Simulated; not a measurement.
# Collinear magnetic orders of GdCo2Ge2, part 2 of 2

A self-consistent run ends on one state, which hangs on the start. Several orders of GdCo2Ge2 are therefore started and their energies compared.

Plane-wave spin-polarised DFT; first run at PBEsol with U = 6 eV on Gd f; each input names its own settings.

So far, largest site moment (μB): step 2 (run 1 (ferro +++)) 7.09; step 3 (start moments [7.0, 2.0, -2.0, 0.0, 0.0] μB, initial order …) 7.09.

## 4. Order 3, typed as antiferro q=(0,1/2,0) +−+−−+ (continued)

Level of this step: PBEsol with U = 6 eV on Gd f; plane-wave spin-polarised DFT, collinear, default PAW files, self-consistent single point.

Site moment by atom:

```tsv
atom	site moment (μB)
Gd1	7.08
Gd2	-7.08
Co3	0.02
Co4	-0.02
Co5	-0.02
Co6	0.02
Ge7	0.00
Ge8	0.00
Ge9	0.00
Ge10	0.00
```

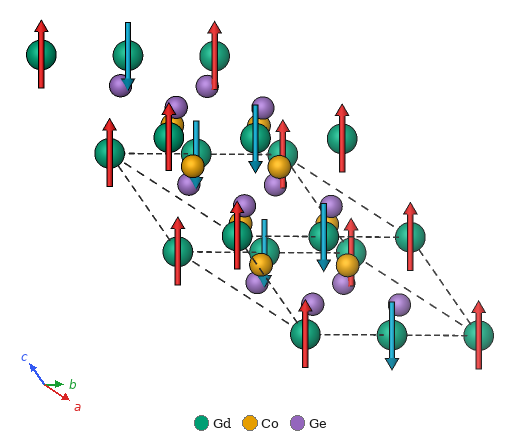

Site moment as arrows, the longest 7.08 μB. Up and down stand for the sign. Arrows give size and sign along the axis of quantisation, drawn up and down the page. The two directions have two colours. 1×1×2 cells are drawn. Some periodic images of atoms are drawn too.

The run ends antiferromagnetic, with moments up to 7.08 μB; some typed moments fell under 0.15 μB.

## 5. Start 4: antiferro q=(0,0,1/2) +−+−−+

The density is converged from the given moments; the state reached depends on that start.

This order needs a doubled cell of 10 atoms.

This run holds the same structure in another cell (b 11.535 → 5.768 Å, c 5.768 → 11.535 Å).

input.yaml

```yaml
crystal:
  lattice:
    - [-1.9751901181, 1.9751901181, 5.0459706757]
    - [1.9751901181, -1.9751901181, 5.0459706757]
    - [3.9503802362, 3.9503802362, -10.0919413514]
  atoms:
    - { symbol: Gd, position: [0.0, 0.0, 0.0], spin: 7.0 }
    - { symbol: Gd, position: [0.0, 0.0, 0.5], spin: -7.0 }
    - { symbol: Co, position: [0.25, 0.75, 0.25], spin: 2.0 }
    - { symbol: Co, position: [0.25, 0.75, 0.75], spin: -2.0 }
    - { symbol: Co, position: [0.75, 0.25, 0.25], spin: -2.0 }
    - { symbol: Co, position: [0.75, 0.25, 0.75], spin: 2.0 }
    - { symbol: Ge, position: [0.37005277, 0.37005277, 0.0] }
    - { symbol: Ge, position: [0.37005277, 0.37005277, 0.5] }
    - { symbol: Ge, position: [0.62994723, 0.62994723, 0.0] }
    - { symbol: Ge, position: [0.62994723, 0.62994723, 0.5] }
magnetization:
  spin_polarized: true
kpoints:
  mp_grid: { grid: [14, 14, 7] }
hamiltonian:
  xc: pbesol
  hubbard:
    sites: [{ species: Gd, l: f, u_eff: 6.0 }]
    projectors: ortho-atomic
scf:
  occupations: { method: fermi_dirac, width: 0.1 }
  lower_state_search: "off"
checkpoint:
  write: ground.run
  compress: false
  write_wavefunctions: false
  write_every: 100000
```

Launch:

```console
dft run input.yaml --threads 4 --pin off --max-ram 8192MiB --backend cpu --events-out ev --progress --plain --runs-dir out
```

Numbers of over 12 decimals in the logs are rounded to 6 here.

Log:

```text
[...]
Crystal: 10 atoms, lattice volume = 157.490 Å³
Basis set: ecut = 420 eV, 3107 PW (Γ), FFT grids on a1+a2+a3, a2, −a1+a2
Bands: 110, of which v1, the nominal top of the filled ones, is band 80 counted from 1 (79 counted from 0)
Symmetry: 4 space group operations
[...]
k-points: 400 of 1372
[...]
Starting moments: Σ|m| = 22 μB on 6 of 10 sites
[...]
Free energy (F): -55848.265859 eV
[...]
Internal energy: -55848.032696 eV  (E = F + TS)
E sigma→0 (E₀):  -55848.149277 eV
Entropy (-TS):   -0.233162 eV (-23.316 meV/atom)
Fermi energy:    15.602545 eV
[...]
Occupation matrices written to <dir>
[key lines of the parts left out:]
SCF converged after 23 iterations
Magnetization: 0.0000 μB (80.0000 up, 80.0000 down)
```

The job ended after 5.6 min (4 threads of Arm Neoverse V1, shared host; peak memory 7.3 GiB; 22 min of CPU time).

The run ends antiferromagnetic, with moments up to 7.09 μB; some typed moments fell under 0.15 μB, 0.685 meV an atom below the first run in free energy.

## 6. Start 5: antiferro q=(0,0,1/2) +−+−+−

This order needs a doubled cell of 10 atoms.

Changes to input.yaml since step 5:

```diff
@@ -10,4 +10,4 @@
     - { symbol: Co, position: [0.25, 0.75, 0.75], spin: -2.0 }
-    - { symbol: Co, position: [0.75, 0.25, 0.25], spin: -2.0 }
-    - { symbol: Co, position: [0.75, 0.25, 0.75], spin: 2.0 }
+    - { symbol: Co, position: [0.75, 0.25, 0.25], spin: 2.0 }
+    - { symbol: Co, position: [0.75, 0.25, 0.75], spin: -2.0 }
     - { symbol: Ge, position: [0.37005277, 0.37005277, 0.0] }
```

Log:

```text
[...]
Crystal: 10 atoms, lattice volume = 157.490 Å³
Basis set: ecut = 420 eV, 3107 PW (Γ), FFT grids on a1+a2+a3, a2, −a1+a2
Bands: 110, of which v1, the nominal top of the filled ones, is band 80 counted from 1 (79 counted from 0)
Symmetry: 4 space group operations
[...]
k-points: 228 of 1372 (time reversal used)
[...]
Free energy (F): -55848.265858 eV
[...]
Internal energy: -55848.032695 eV  (E = F + TS)
E sigma→0 (E₀):  -55848.149277 eV
Entropy (-TS):   -0.233163 eV (-23.316 meV/atom)
Fermi energy:    15.602536 eV
[...]
Occupation matrices written to <dir>
[key lines of the parts left out:]
SCF converged after 22 iterations
Magnetization: 0.0000 μB (80.0000 up, 80.0000 down)
```

Run time: 5.6 min. Hardware: 4 threads; peak memory 5.1 GiB; 22 min of CPU time.

The run ends antiferromagnetic, with moments up to 7.09 μB; some typed moments fell under 0.15 μB, 0.685 meV an atom below the first run in free energy.

## 7. Ranking

Lowest of the starts tried; no proof of the ground state; magnetic atoms are those with over 0.25 μB in the lowest state with moments; «order kept» is no where a typed moment turned over or fell under 0.15 μB. Ranking, by row:

```tsv
typed order	final state	order kept	energy over the lowest (meV an atom)	energy (meV a magnetic atom)	largest moment (μB)	net moment (μB a cell)	atoms
antiferro q=(0,0,1/2) +-+--+	antiferromagnetic	no	0	0	7.092	0	10
antiferro q=(0,0,1/2) +-+-+-	antiferromagnetic	no	0	0	7.092	0	10
ferro +++	ferromagnetic	no	0.685	3.427	7.086	7.249	5
ferri ++-	ferromagnetic	no	0.685	3.427	7.086	7.249	5
antiferro q=(0,1/2,0) +-+--+	antiferromagnetic	no	0.709	3.545	7.083	0	10
```

## 8. Results

```
lowest state found                : antiferromagnetic (typed antiferro q=(0,0,1/2) +−+−−+)
largest site moment in that state : 7.09 μB
net moment a cell in that state   : 0 μB
next state                        : ferromagnetic, 3.43 meV a magnetic atom higher
```

What this shows: Of the runs that finished, the antiferromagnetic state from the start «antiferro q=(0,0,1/2) +−+−−+» lies lowest, with moments up to 7.09 μB, 3.4 meV a magnetic atom below the next, a ferromagnetic state. These are free energies at a smearing of 0.1 eV; extrapolated to zero width the step to the next state is 4.61 meV a magnetic atom.

To bear in mind: Only free energies at a smearing of 0.1 eV are compared; with states at the Fermi level the differences shift at zero width. Only 3 distinct end states were reached, which is no proof of the ground state: further patterns and wavevectors are not in the ranking. The cell is a computed entry of a database, at its computed volume; whether it is the phase that this substance takes at low temperature was not checked, so the results belong to this structure alone. The program's own search for lower states was off in the run that this rests on. The 4f shell is half filled, so it carries no orbital moment to first order.

[Logs and program files are shortened in this print: banners, set-up blocks, solver, clock and traceback lines can be left out without a mark of their own.]

[Logs are printed without paths, hosts, clocks, repeated set-up lines and the standing remarks that a program may print on its own settings, such as how far it seeks lower states.]

[Hosts, paths, dates, database ids (printed as entryN), source tags and the programs' standing remarks are cut or masked in the printed files.]

[Where a cell is said to come from a database of computed structures, the database is the Materials Project.]
